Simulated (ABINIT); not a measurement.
# BaHfO₃: electron bands

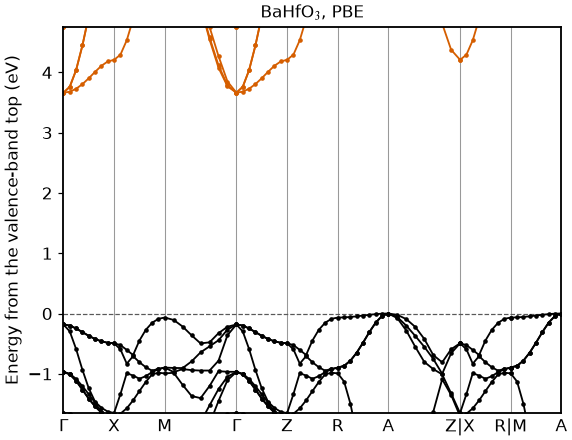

BaHfO₃ in the tetragonal space group P4mm; a = 4.170 Å and c = 4.170 Å. These bands were calculated in ABINIT with the PBE functional (a plane-wave cutoff of 980 eV). Dots are the computed points. Zero is the top of the valence band.

On the lines shown, the highest filled state is at A, the lowest empty one at Γ. The gap between them is 3.66 eV and indirect; the smallest vertical gap is 3.84 eV, at Γ. Gaps from PBE tend to fall short of measured ones, often by a third or more. The run leaves out spin–orbit coupling, which for Hf splits and shifts bands noticeably. Whether BaHfO₃ takes this structure at room conditions isn't tested here.

Wall times in the study that this comes from, which may hold more runs than are used here (ABINIT, PBE, BaHfO3, 5 atoms, cutoff 36 Ha), all on 4 MPI ranks of Arm Neoverse V1, shared host:

| run | k-mesh | wall time |
| --- | --- | --- |
| SCF | 6×6×6 | 76 s |
| bands | – | 78 s |

Each time is that of one step. Some steps read the files of earlier runs, which need not all be listed here.
